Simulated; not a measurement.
# Which transitions make the dielectric constant of MoSe₂?

MoSe₂, hexagonal, space group P6₃/mmc (No. 194); a = 3.288 Å and c = 12.900 Å. The response was computed with LDA, from independent transitions between the bands, on a mesh of 9 × 9 × 2 k-points with the bands interpolated in between, with Gaussian lines of 0.17 eV full width. The field points across the optic axis.

All transitions between bands add to the electrons' share of the dielectric constant, ε∞, each weighted by the inverse of its energy.

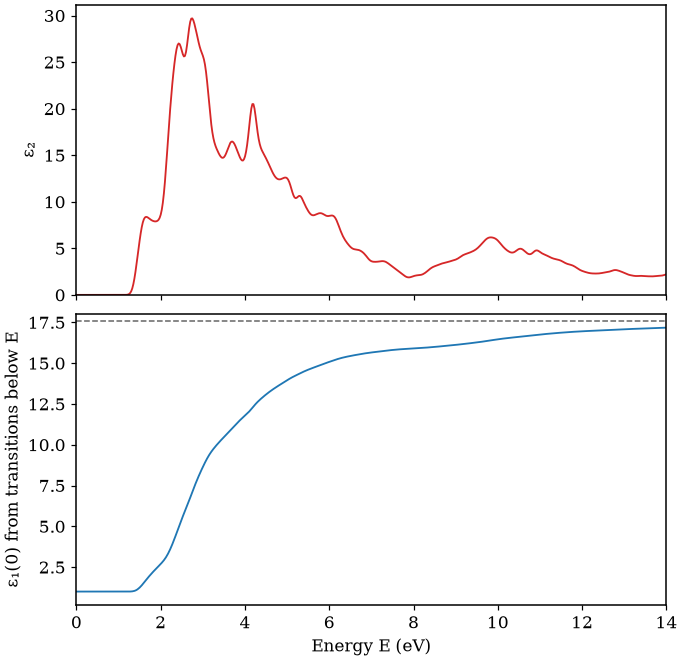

The lower curve adds up the transitions by ε₁(0) = 1 + (2/π) ∫ ε₂(E)/E dE, from zero to the energy on the axis. The dashed line marks where the run's own curve of ε₁ starts, 17.57. Half of what exceeds 1 is reached at 3.1 eV; transitions above 8 eV add 1.67. The integral ends at 17.17, so a small part comes from transitions beyond the plot. Weighted with E instead of 1/E, the same integral counts electrons: up to 14 eV it comes to 14.8 electrons for each MoSe₂.

Local fields, left out here, as a rule lower ε∞. LDA as a rule gives too small a gap, and with it too large a dielectric constant.

Cost of the run (SCF, optical response and bands, LDA, MoSe2, 6 atoms, k-mesh 8×8×2, cutoff 420 eV, dense mesh 9×9×2): 60 s of wall time on 4 threads of Intel Xeon Platinum 8488C (Sapphire Rapids), shared host.
